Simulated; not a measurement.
**BSiGe+ (triplet): correlated methods under varied settings**

Aim: run BSiGe+ (triplet) at one geometry under a spread of methods and options, and see what each costs and gives.

Computed with an electronic-structure code, Gaussian basis. Level: the settings change from run to run.

21 further runs of the same task are left out: 8 that didn't finish, 13 set aside as unsound or not needed.

## (1) The system

The geometry is a PBE0/def2-TZVP stationary point (not a proven minimum) of the parent state, kept for this charge and spin. No spin-orbit coupling is included. The filled d shell of Ge may be among the frozen orbitals whatever the setting's name suggests; the logs give the count.

3 atoms, charge 1, spin multiplicity 3.

Atoms are counted from 1 here; the program's logs count them from 0.

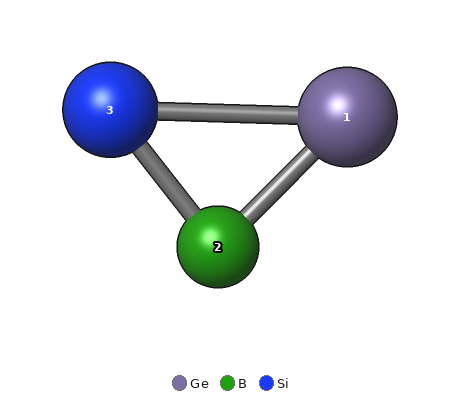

The structure; germanium purple, boron green, silicon blue; atoms are numbered from 1 in the order of the file.

## (2) BCCD(T)/STO-3G

in.yaml

```yaml
crystal:
  periodic: [false, false, false]
  atoms:
    - {symbol: Ge, position_ang: [0.000000, -0.086054, 0.763499]}
    - {symbol: B, position_ang: [0.000000, 1.232394, -0.645353]}
    - {symbol: Si, position_ang: [0.000000, -0.251817, -1.726289]}
basis:
  gaussian: {orbitals: STO-3G}
total_charge: 1
magnetization: {spin_polarized: true, initial_magnetization: 2}
hamiltonian: {xc: {name: B3LYP}}
correlation: {method: bccd_t, electrons: valence}
accuracy: high
scf: {lower_state_search: off}
```

Run with:

```
$ dft run in.yaml --threads 1 --pin off --events-out ev --progress --plain --max-ram 2393MiB
```

What it wrote, cut to the lines that bear on the results:

```text
Functional definition: B3LYP
  name "B3LYP"
  cite "Stephens, Devlin, Chabalowski & Frisch, J. Phys. Chem. 98, 11623 (1994) doi:10.1021/j100096a001"
  cite "Becke, Phys. Rev. A 38, 3098 (1988) doi:10.1103/PhysRevA.38.3098"
  cite "Lee, Yang & Parr, Phys. Rev. B 37, 785 (1988) doi:10.1103/PhysRevB.37.785"
  cite "Vosko, Wilk & Nusair, Can. J. Phys. 58, 1200 (1980) doi:10.1139/p80-159"
[...]
507 factors; integrals over basis functions are off by at most 1.1e-8 eV
[...]
mean field -64308.70682065 eV, -2363.3013856519 hartree, gradient 7.8e-8 eV, S^2 2.004891; 0 other end points of the search recorded, 0 dependent functions left out
15 core orbitals not correlated: weight in the atoms' cores, before any rotation towards them, 0.999 or more for the frozen orbitals, at most 0.000 for the correlated occupied ones
reference -64254.09844041 eV, -2361.2945646930 hartree; 11, 9 occupied and 6, 8 virtual orbitals, 507 factors
second order -4.84903165 eV of doubles, -0.86921097 eV of singles
cycle   1  -5.10726410 eV  change    5.5e-1 eV  update   1.6e-1
[...]
cycle  38  -5.63249570 eV  change  -5.5e-11 eV  update   2.0e-9
perturbative correction -0.41945974 eV, -0.0154148612 hartree
Total energy: -64260.15039586 eV, -2361.5169699534 hartree
Checks for a lower state left out: stability, starts, cluster_reference, orbital_swaps, neighbouring_geometries, increment
```

Wall time 9 s (1 thread of Arm Neoverse V1, shared host).

From the report: ⟨S²⟩ of the determinant 2.005 (pure triplet: 2.00); correlation -6.0520 eV; largest double amplitude 0.12.

## (3) CCSD(T) on UHF/def2-mTZVP

in.yaml

```yaml
crystal:
  periodic: [false, false, false]
  atoms:
    - {symbol: Ge, position_ang: [0.000000, -0.086054, 0.763499]}
    - {symbol: B, position_ang: [0.000000, 1.232394, -0.645353]}
    - {symbol: Si, position_ang: [0.000000, -0.251817, -1.726289]}
basis:
  gaussian: {orbitals: def2-mTZVP}
total_charge: 1
magnetization: {spin_polarized: true, initial_magnetization: 2}
correlation: {method: ccsd_t, electrons: outside_noble_gas, diis_vectors: 2}
scf: {lower_state_search: off}
```

Launched as before.

What it wrote, cut to the lines that bear on the results:

```text
Functional definition: HF
  name "HF"
  cite "Fock, Z. Phys. 61, 126 (1930) doi:10.1007/BF01340294"
  parent pbe
[...]
693 factors; integrals over basis functions are off by at most 1.3e-3 eV
[...]
mean field -64995.93744702 eV, -2388.5566453493 hartree, gradient 7.6e-6 eV, S^2 2.128379; 0 other end points of the search recorded, 0 dependent functions left out
20 core orbitals not correlated: weight in the atoms' cores, before any rotation towards them, 1.000 or more for the frozen orbitals, at most 0.001 for the correlated occupied ones
reference -64995.93744702 eV, -2388.5566453493 hartree; 6, 4 occupied and 51, 53 virtual orbitals, 693 factors
second order -5.66113540 eV of doubles, -0.00000000 eV of singles
cycle   1  -5.92219327 eV  change   -2.6e-1 eV  update   1.0e-1
[...]
cycle  23  -6.37478156 eV  change   -2.8e-6 eV  update   7.8e-6
perturbative correction -0.50943431 eV, -0.0187213656 hartree
Total energy: -65002.82166290 eV, -2388.8096356164 hartree
Checks for a lower state left out: stability, starts, cluster_reference, orbital_swaps, neighbouring_geometries, increment
```

It took 3.5 s on 1 thread of Arm Neoverse V1, shared host.

From the report: ⟨S²⟩ of the determinant 2.128 (pure triplet: 2.00); correlation -6.8842 eV; T1 0.043; largest double amplitude 0.08.

## (4) CCSD on ROHF/def2-SVP

in.yaml

```yaml
crystal:
  periodic: [false, false, false]
  atoms:
    - {symbol: Ge, position_ang: [0.000000, -0.086054, 0.763499]}
    - {symbol: B, position_ang: [0.000000, 1.232394, -0.645353]}
    - {symbol: Si, position_ang: [0.000000, -0.251817, -1.726289]}
basis:
  gaussian: {orbitals: def2-SVP}
total_charge: 1
magnetization: {spin_polarized: false, initial_magnetization: 2}
correlation: {method: ccsd, electrons: valence}
```

Launched as before.

What it wrote, cut to the lines that bear on the results:

```text
Functional definition: HF
  name "HF"
  cite "Fock, Z. Phys. 61, 126 (1930) doi:10.1007/BF01340294"
  parent pbe
[...]
627 factors; integrals over basis functions are off by at most 1.0e-3 eV
[...]
mean field -64985.29728189 eV, -2388.1656264931 hartree, gradient 2.2e-6 eV, S^2 2.000000; 16 other end points of the search recorded, 0 dependent functions left out
[...]
determinant -64985.29728189 eV, -2388.1656264931 hartree, with singles and doubles -64995.26553206 eV, -2388.5319529299 hartree
determinant -64985.22155820 eV, -2388.1628436987 hartree, with singles and doubles -64994.99432741 eV, -2388.5219863429 hartree
determinant -64984.89824951 eV, -2388.1509623236 hartree, with singles and doubles -64994.38907857 eV, -2388.4997438584 hartree
determinant -64982.72506883 eV, -2388.0710994065 hartree, with singles and doubles -64991.89234707 eV, -2388.4079906680 hartree
determinant -64981.88043098 eV, -2388.0400595381 hartree, with singles and doubles -64992.09656440 eV, -2388.4154955165 hartree
determinant -64981.83140620 eV, -2388.0382579106 hartree, with singles and doubles -64992.11245835 eV, -2388.4160796084 hartree
determinant -64985.29728189 eV, -2388.1656264931 hartree, with singles and doubles -64995.26587649 eV, -2388.5319655873 hartree
determinant -64985.22155820 eV, -2388.1628436987 hartree, with singles and doubles -64995.02790083 eV, -2388.5232201434 hartree
unrestricted determinant -64985.70431604 eV, -2388.1805847219 hartree, S^2 2.6222
15 core orbitals not correlated: weight in the atoms' cores, before any rotation towards them, 1.000 or more for the frozen orbitals, at most 0.000 for the correlated occupied ones
reference -64985.29728189 eV, -2388.1656264931 hartree; 11, 9 occupied and 38, 40 virtual orbitals, 627 factors
second order -9.66071614 eV of doubles, -0.15056694 eV of singles
cycle   1  -9.96859230 eV  change    2.3e-6 eV  update   3.5e-6
Total energy: -64995.26587419 eV, -2388.5319655030 hartree
```

Wall time 49 s (1 thread of Arm Neoverse V1, shared host).

From the report: correlation -9.9686 eV; T1 0.022; largest double amplitude 0.08.

## (5) BCCD(T)/cc-pVDZ

in.yaml

```yaml
crystal:
  periodic: [false, false, false]
  atoms:
    - {symbol: Ge, position_ang: [0.000000, -0.086054, 0.763499]}
    - {symbol: B, position_ang: [0.000000, 1.232394, -0.645353]}
    - {symbol: Si, position_ang: [0.000000, -0.251817, -1.726289]}
basis:
  gaussian: {orbitals: cc-pVDZ}
total_charge: 1
magnetization: {spin_polarized: true, initial_magnetization: 2}
hamiltonian: {xc: {name: PBE0}}
correlation: {method: bccd_t, electrons: valence}
output: {forces: true}
```

Same command.

What it wrote, cut to the lines that bear on the results:

```text
Functional definition: PBE0
  name "PBE0"
  cite "Adamo & Barone, J. Chem. Phys. 110, 6158 (1999) doi:10.1063/1.478522"
  cite "Perdew, Burke & Ernzerhof, Phys. Rev. Lett. 77, 3865 (1996) doi:10.1103/PhysRevLett.77.3865"
  parent pbe
[...]
647 factors; integrals over basis functions are off by at most 7.1e-4 eV
[...]
mean field -65047.53195422 eV, -2390.4527085169 hartree, gradient 1.9e-6 eV, S^2 2.016615; 8 other end points of the search recorded, 0 dependent functions left out
15 core orbitals not correlated: weight in the atoms' cores, before any rotation towards them, 1.000 or more for the frozen orbitals, at most 0.000 for the correlated occupied ones
reference -64994.75637035 eV, -2388.5132415822 hartree; 11, 9 occupied and 33, 35 virtual orbitals, 647 factors
second order -6.68712419 eV of doubles, -0.30710588 eV of singles
cycle   1  -6.82750403 eV  change    1.6e-1 eV  update   1.0e-1
[...]
cycle  24  -7.18715369 eV  change   -1.3e-8 eV  update   1.2e-7
perturbative correction -0.56865701 eV, -0.0208977597 hartree
[...]
Total energy: -65002.51218105 eV, -2388.7982623685 hartree
Atom 0 at     0.000000    -0.086054     0.763499 Å, force    -0.000000    -0.567805     1.018512 eV/Å
Atom 1 at     0.000000     1.232394    -0.645353 Å, force     0.000000     2.030444     0.412497 eV/Å
Atom 2 at     0.000000    -0.251817    -1.726289 Å, force    -0.000000    -1.462639    -1.431009 eV/Å
Dipole moment:     0.000000    -0.006401    -0.364950 e Å
```

Run time: 32 s. Hardware: 1 thread of Arm Neoverse V1, shared host; peak memory 0.31 GiB.

From the report: ⟨S²⟩ of the determinant 2.017 (pure triplet: 2.00); correlation -7.7558 eV; largest double amplitude 0.08.

## (6) All runs side by side

```
                             level         correlated  functions  energy (eV)   time
BCCD(T)/STO-3G (on B3LYP orbitals)            valence         32  -64260.1504    9 s
         CCSD(T) on UHF/def2-mTZVP  outside noble gas         77  -65002.8217  3.5 s
             CCSD on ROHF/def2-SVP            valence         64  -64995.2659   49 s
BCCD(T)/cc-pVDZ (on PBE0 orbitals)            valence         59  -65002.5122   32 s
```

## (7) What came out

| quantity | value |
| --- | --- |
| runs | 4 |
| quickest | CCSD(T) on UHF/def2-mTZVP, 3.5 s |
| slowest | CCSD on ROHF/def2-SVP, 49 s |

Total energies in different bases, with other cores or another treatment of relativity can't be set against each other. CCSD on ROHF/def2-SVP took 14 times as long as CCSD(T) on UHF/def2-mTZVP; the jobs differ in more than the method.
